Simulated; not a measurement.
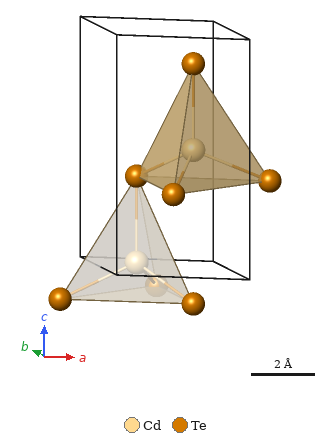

Fig. 1: The structure (polyhedral view of the cell of the calculation, seen slightly off an axis; polyhedra are completed across the faces of the cell).

# Single-point calculation, with input and output: CdTe

System: CdTe (P6₃mc, 4 atoms in the cell).
Method: DFT, PBEsol, plane waves, PAW, no spin polarisation.

The structure derives from a Materials Project entry.

The input:
```yaml
crystal:
  lattice:
    - [4.4010096325, 0.0, 0.0]
    - [-2.2005048163, 3.8113861441, 0.0]
    - [0.0, 0.0, 7.7587269345]
  atoms:
    - { symbol: Cd, position: [0.3333333333, 0.6666666667, 0.007883978] }
    - { symbol: Cd, position: [0.6666666667, 0.3333333333, 0.507883978] }
    - { symbol: Te, position: [0.3333333333, 0.6666666667, 0.367116022] }
    - { symbol: Te, position: [0.6666666667, 0.3333333333, 0.867116022] }
basis:
  ecutwfc: 420
kpoints:
  mp_grid: { grid: [6, 6, 4] }
hamiltonian:
  xc: pbesol
scf:
  occupations: { method: gaussian, width: 0.02 }
  algorithm: density_mixing
output:
  forces: true
  eigenvalues: true
  stress: true
```

Command:
```bash
dft run input.yaml --threads 1 --pin off --max-ram 2560MiB --backend cpu --events-out ev --progress --plain --runs-dir out
```

What the program printed:
```
Engine: dft, aarch64-unknown-linux-gnu
Pseudopotentials: kind: paw
Pseudopotential: Cd, paw, valence charge 20, recommended cutoff 420 eV (normal), Cd.paw
Pseudopotential: Te, paw, valence charge 16, recommended cutoff 420 eV (normal), Te.paw
Functional definition: PBEsol
  exchange = pbesol_x
  correlation = pbesol_c
Crystal: 4 atoms, lattice volume = 130.144 Å³
Basis set: ecut = 420 eV, 2575 PW (Γ), exchange–correlation on 60×60×108 points (8 copies of the dense FFT grid, shifted against one another)
Bands: 44, of which v1, the nominal top of the filled ones, is band 36 counted from 1 (35 counted from 0)
Symmetry: 12 space group operations
Space group: P63mc (ITA 186), of the structure as read, at distance tolerance 5.1e-5 Å
k-points: 21 of 144 (time reversal used)
Non-local potential: Cd, projectors of the file, l = 0: 3, l = 1: 2, l = 2: 2, l = 3: 1
Non-local potential: Te, projectors of the file, l = 0: 2, l = 1: 2, l = 2: 2, l = 3: 2
PAW form: soft (Blöchl's): semilocal exchange-correlation on the pseudo side does not see the compensation charge
PAW frozen core: Cd, regenerated for the run's functional, and the local potential with it (the file was generated under x = pbe(κ = 0.804, μ = 0.2195149727645171), c = pbe(β = 0.06672455060314922))
PAW frozen core: Te, regenerated for the run's functional, and the local potential with it (the file was generated under x = pbe(κ = 0.804, μ = 0.2195149727645171), c = pbe(β = 0.06672455060314922))
PAW one-centre angular grid: Cd, 590 points (default); XC on 64 Gauss nodes
PAW one-centre angular grid: Te, 590 points (default); XC on 64 Gauss nodes
Initial density: superposition of atomic densities (neutral atoms: chi_scale 0, normalization atom), corrected by the library's trained network
Initial wavefunctions: pseudopotential atomic-orbital guess
Functional: x = pbesol(κ = 0.804, μ = 0.12345679012345678), c = pbesol(β = 0.046)
SCF iter   1: F=—  HF=-30172.571393 eV  |F-HF|=—  |Δ(HF+E_count)|=         —  Δρ=3.70e-3  dr2=2.22e-2  ethr=1.77e-3  ⟨swp⟩=7.7  Hψ=3790  notcnv=0
preconditioner: auto → Resta (q_TF=auto, 2.472 Å⁻¹)  ε∞=3.9  [insulator: Δε(μ)=0.532 eV  Ē_g=11.448 eV  σ=0.020 eV  W_gap=1.00  n_scr=36 (ndim 8)  ℏωp=19.5 eV  f_vac=0.174  D(μ)=0.00/eV (n_scr^D=0)  ε∞_Penn≈3.9]
SCF iter   2: F=—  HF=-30172.565217 eV  |F-HF|=—  |Δ(HF+E_count)|=   6.18e-3  Δρ=1.55e-3  dr2=5.31e-3  ethr=3.08e-5  ⟨swp⟩=2.4  Hψ=1592  notcnv=0  defer=59
SCF iter   3: F=—  HF=-30172.564435 eV  |F-HF|=—  |Δ(HF+E_count)|=   7.82e-4  Δρ=3.83e-4  dr2=3.44e-4  ethr=7.38e-6  ⟨swp⟩=2.0  Hψ=1352  notcnv=0  defer=38
automatic band count: iteration 3 solves 43 bands in place of 44: the levels show a gap, and the empty bands left out lie too high to hold charge; the band table lists the bands solved (type scf.n_extra_bands for more)
SCF iter   4: F=—  HF=-30172.564567 eV  |F-HF|=—  |Δ(HF+E_count)|=   1.32e-4  Δρ=1.70e-4  dr2=6.62e-5  ethr=4.77e-7  ⟨swp⟩=2.0  Hψ=1453  notcnv=0  defer=38
SCF iter   5: F=—  HF=-30172.564590 eV  |F-HF|=—  |Δ(HF+E_count)|=   2.34e-5  Δρ=6.18e-5  dr2=8.29e-6  ethr=9.19e-8  ⟨swp⟩=2.0  Hψ=1243  notcnv=0  defer=38
SCF iter   6: F=—  HF=-30172.564602 eV  |F-HF|=—  |Δ(HF+E_count)|=   1.22e-5  Δρ=2.37e-5  dr2=6.93e-7  ethr=1.15e-8  ⟨swp⟩=2.0  Hψ=1243  notcnv=0  defer=38
SCF iter   7: F=-30172.564603 eV  HF=-30172.564603 eV  |F-HF|=4.58e-8  |Δ(HF+E_count)|=   7.18e-7  Δρ=6.15e-6  dr2=4.58e-8  ethr=1.39e-10  ⟨swp⟩=10.0  Hψ=4134  notcnv=0
SCF 1 converged in 7 iterations: F = -30172.564603 eV  dr2 = 4.58e-8
  greatest PAW one-centre occupation: 1.000 electrons in one spin orbital (limit 2), on the Cd atom at site 0 (counted from 0), in its partial waves of l = 0
SCF converged after 7 iterations
Free energy (F): -30172.564603 eV
Harris-Foulkes:  -30172.564603 eV  (|F-HF|=4.58e-8)
Internal energy: -30172.564603 eV  (E = F + TS)
E sigma→0 (E₀):  -30172.564603 eV
Fermi energy:    8.420996 eV
--- Per-component energies (eV) ---
  E_band       = -1549.014301
  E_kinetic    = 1373.430928
  E_local      = -10641.976171  (includes V_loc(G=0)·N_el)
  E_nonlocal   = -542.409856
  E_hartree    = 5376.926975
  E_xc         = -598.326894
  E_vxc        = -651.387199  (∫ρ·V_xc dr)
  E_paw        = -17197.622766  (= ΣΔE_a)
  E_vpaw       = -1840.542540  (= ΣTr[D̂ρ^β])
  E_aug_tail   = -0.000349  (compensation charges beyond the density's cutoff)
  E_ewald      = -7944.020019
  E_core_change = 1.433550  (= ΣΔE_core)
  E_smearing   = -0.000000  (= −TS)
  E_closure    = 0.000000  (closes the sum)
  Σ components = -30172.564603   (vs F -30172.564603, Δ=0.00e0)
--- Forces (eV/Å), atoms counted from 1 ---
  atom   1  Cd     0.00000000     0.00000000     0.00122678
  atom   2  Cd    -0.00000000    -0.00000000     0.00122678
  atom   3  Te     0.00000000     0.00000000    -0.00123434
  atom   4  Te    -0.00000000    -0.00000000    -0.00123434
  max |Σ_I F_I| component: 1.51e-5 eV/Å
--- Stress (GPa, compression-positive) ---
        3.111278       0.000000       0.000000
        0.000000       3.111278       0.000000
        0.000000       0.000000      -0.003019
  P = ⅓ Tr σ = 2.0732 GPa (20.732 kbar)
--- Band table (eV; the first three rows and the last of 21) ---
  k-point 0: bands = ["-94.1370", "-94.1370", "-55.2317", "-55.2316", "-55.2300", "-55.2300", "-55.2300", "-55.2300", "-28.1108", "-28.1105", "-28.0991", "-28.0991", "-28.0990", "-28.0990", "-28.0743", "-28.0743", "-28.0743", "-28.0743", "-3.4956", "-3.0769", "-0.4555", "-0.4179", "-0.4179", "-0.3620", "-0.3620", "-0.1590", "-0.1590", "-0.1334", "-0.1334", "0.1224", "3.0686", "7.3725", "7.3725", "7.5862", "8.1408", "8.1408", "8.7007", "10.1881", "12.3327", "12.7409", "12.7409", "13.8728", "13.8728"]
  k-point 1: bands = ["-94.1370", "-94.1370", "-55.2317", "-55.2316", "-55.2300", "-55.2300", "-55.2300", "-55.2300", "-28.1107", "-28.1106", "-28.0991", "-28.0991", "-28.0990", "-28.0990", "-28.0743", "-28.0743", "-28.0743", "-28.0743", "-3.4352", "-3.1383", "-0.4152", "-0.4106", "-0.4106", "-0.3712", "-0.3712", "-0.1545", "-0.1545", "-0.1363", "-0.1363", "-0.0351", "3.5712", "6.3255", "7.4719", "7.4719", "8.0122", "8.0122", "9.7957", "10.2634", "12.2784", "12.8684", "12.8684", "13.6422", "13.6422"]
  k-point 2: bands = ["-94.1370", "-94.1370", "-55.2316", "-55.2316", "-55.2300", "-55.2300", "-55.2300", "-55.2300", "-28.1106", "-28.1106", "-28.0990", "-28.0990", "-28.0990", "-28.0990", "-28.0743", "-28.0743", "-28.0743", "-28.0743", "-3.2874", "-3.2874", "-0.3918", "-0.3918", "-0.3918", "-0.3918", "-0.2757", "-0.2757", "-0.1446", "-0.1446", "-0.1446", "-0.1446", "4.7816", "4.7816", "7.7278", "7.7278", "7.7278", "7.7278", "10.3674", "10.3674", "13.0392", "13.0392", "13.2103", "13.2103", "13.2103"]
  k-point 20: bands = ["-94.1370", "-94.1370", "-55.2316", "-55.2316", "-55.2301", "-55.2301", "-55.2301", "-55.2301", "-28.1101", "-28.1101", "-28.0993", "-28.0993", "-28.0991", "-28.0991", "-28.0738", "-28.0738", "-28.0737", "-28.0737", "-2.9164", "-2.9164", "-0.3303", "-0.3303", "-0.3122", "-0.3122", "-0.1604", "-0.1604", "-0.1564", "-0.1564", "0.4390", "0.4390", "3.5389", "3.5389", "5.3298", "5.3298", "6.4755", "6.4755", "10.5558", "10.5558", "12.4987", "12.4987", "14.1499", "14.1499", "15.7801"]
```

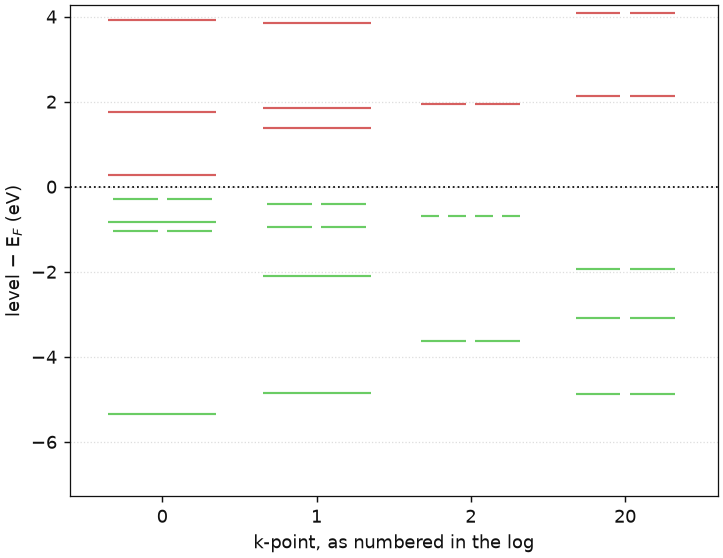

Fig. 2: Kohn–Sham levels near the Fermi level (dotted) at the few k-points that the log prints; levels within 0.02 eV of each other stand side by side. Among these points the highest filled and lowest empty levels are 0.56 eV apart, which is the gap on the mesh.

Key numbers:

```csv
quantity,value
outcome,converged
space group (tolerance 0.01 Å),P6₃mc (186)
electrons treated,72
free energy,−30172.5646 eV
Fermi energy,8.421 eV
gap on the k-point mesh,0.56 eV
pressure,2.07 GPa
largest force (length of the vector),0.001 eV/Å
hardware,"1 thread of Arm Neoverse V1, 24 GiB of memory available, shared host"
wall time,12 s
peak memory,0.38 GiB
```

Remarks:

Settings chosen away from the usual ones: scf.algorithm set to density_mixing.
